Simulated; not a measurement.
**CH₅FOSSi: single-point calculation**

- system: CH₅FOSSi
- method: RKS PBE0-D4/def2-TZVPP

The geometry is the reactant side of a reaction. The reaction was set up to form O5–H6 and H1–F7 and to break H1–S2 and H6–F7 (atoms counted from 1 in the order of the input); sticks are drawn by distance alone. The geometry comes from this level: PBE0-D4/def2-TZVP.

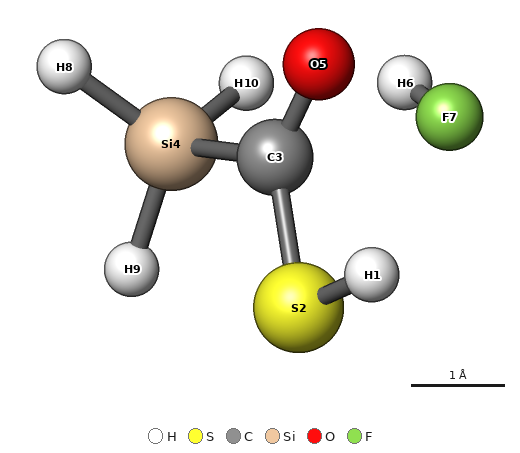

Fig. 1: The structure as given in the input (ball-and-stick view, seen at a tilt; atoms are numbered from 1 in the order of the input). Bond lengths as drawn: C–O 1.22 Å, C–S 1.75 Å, C–Si 1.93 Å, F–H 0.95 Å, H–S 1.35 Å and H–Si 1.48 Å.

## The input
```yaml
crystal:
  periodic: [false, false, false]
  atoms:
    - {symbol: H, position_ang: [1.666732, 1.025916, -1.314350]}
    - {symbol: S, position_ang: [1.681947, -0.091004, -0.549641]}
    - {symbol: C, position_ang: [0.013382, 0.019017, -0.020715]}
    - {symbol: Si, position_ang: [-0.582304, -1.376124, 1.165448]}
    - {symbol: O, position_ang: [-0.759879, 0.900641, -0.350771]}
    - {symbol: H, position_ang: [-0.188416, 2.039797, -1.346537]}
    - {symbol: F, position_ang: [0.369207, 2.565212, -1.911867]}
    - {symbol: H, position_ang: [-0.994023, -0.717022, 2.426223]}
    - {symbol: H, position_ang: [0.527146, -2.332056, 1.395240]}
    - {symbol: H, position_ang: [-1.733892, -2.034473, 0.507071]}
basis:
  gaussian: {orbitals: def2-TZVPP}
hamiltonian: {xc: pbe0, dispersion: d4}
output: {orbitals: {seedname: orbitals}}
```

Hardware: 4 threads of Arm Neoverse V1, 23 GiB of memory available, shared host.

Command:
```bash
dft run in.yaml --threads 4 --pin off --events-out ev --progress --plain --max-ram 9574MiB
```

## Log
```
Functional definition: PBE0
  name "PBE0"
  cite "Adamo & Barone, J. Chem. Phys. 110, 6158 (1999) doi:10.1063/1.478522"
  cite "Perdew, Burke & Ernzerhof, Phys. Rev. Lett. 77, 3865 (1996) doi:10.1103/PhysRevLett.77.3865"
  parent pbe
  parameter a = 0.25
  parameter kappa = 0.804
  parameter beta = 0.06672455060314922
  exchange = (1 - a)*pbe_x(kappa = kappa, mu = beta*pi^2/3) + a*exact_x
  correlation = pbe_c(beta = beta)
1388 factors; their error is unknown
mean field evaluation 1: about -24580.0598 eV, gradient 5.5e1 eV
mean field evaluation 2: about -24563.2332 eV, gradient 1.1e2 eV
mean field evaluation 4: about -24585.1856 eV, gradient 7.8e0 eV
mean field evaluation 8: about -24585.2793 eV, gradient 2.3e-1 eV
mean field evaluation 16: about -24585.3257 eV, gradient 1.5e-4 eV
mean field -24585.32567367 eV, -903.4940539750 hartree, gradient 3.0e-5 eV, S^2 0.000000; 0 other end points of the search recorded, 0 dependent functions left out
reference -24585.32570373 eV, -903.4940550798 hartree; 29, 29 occupied and 218, 218 virtual orbitals, 1388 factors
Total energy: -24585.51067415 eV, -903.5008526175 hartree
```

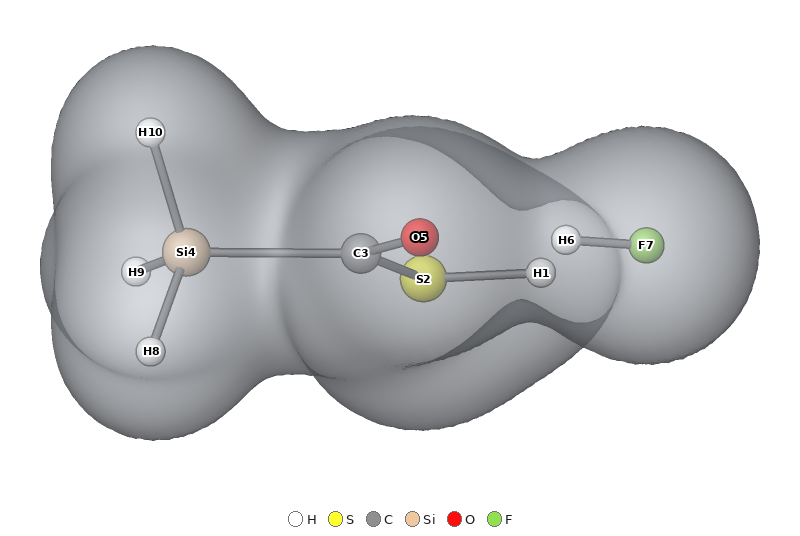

Fig. 2: Isosurface of the total electron density at 0.05 e/Å³ (grey), seen from the side. At this value the surface is in one piece. On the grid the lowest density along these lines, outside the cores, is 0.38 e/Å³ (O···H, 1.62 Å), 2.8 e/Å³ (C–O, 1.22 Å), 1.4 e/Å³ (C–S, 1.75 Å) and 0.75 e/Å³ (C–Si, 1.93 Å).

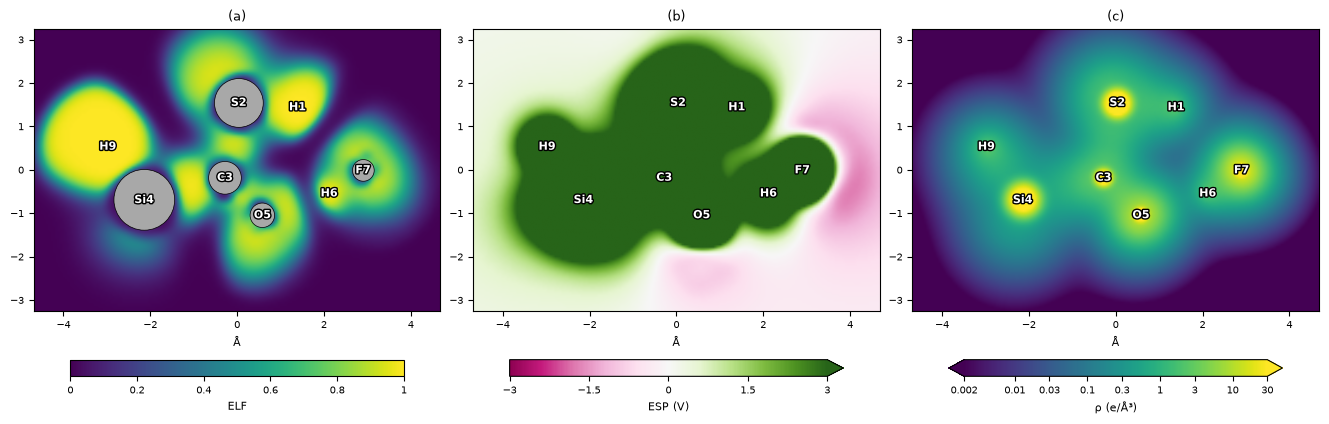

Fig. 3: (a) ELF; (b) molecular electrostatic potential; (c) total electron density on the plane of atoms S2, C3 and Si4. Grey discs, where drawn, cover atomic cores. The plane passes through H, S, C, Si, O and F nuclei. O5···H6 (1.62 Å): ρ is about 0.8 e/Å³ halfway, with its minimum of 0.38 e/Å³ about 1.1 Å from O; the ELF is only about 0.25 between them (by its geometry a hydrogen bond between the two molecules, with no shared pair). C–O (1.22 Å): ρ at the midpoint is about 3.3 e/Å³; the ELF peaks at about 0.85 between the atoms (a double or triple bond). F–H (0.95 Å): ρ is about 4.5 e/Å³ halfway, with its minimum of 2.3 e/Å³ about 0.8 Å from F; the ELF climbs to about 0.95 towards the hydrogen, as it does in any bond to H; a covalent bond by its length.

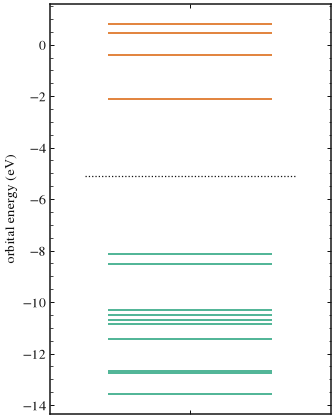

Fig. 4: Orbital energies near the frontier; the dotted line parts filled from empty levels, and levels within 0.02 eV of each other stand side by side. Highest filled −8.13 eV, lowest empty −2.10 eV, 6.03 eV apart.

## Key numbers

| quantity | value |
| --- | --- |
| outcome | converged |
| total energy | −24585.5107 eV |
| mean-field energy | −24585.3257 eV |
| dispersion energy | −0.1850 eV |
| SCF solution under orbital rotations | stable |
| HOMO | −8.13 eV |
| LUMO | −2.10 eV |
| wall time | 3.5 s (CPU time 13 s) |
| peak memory | 0.62 GiB |
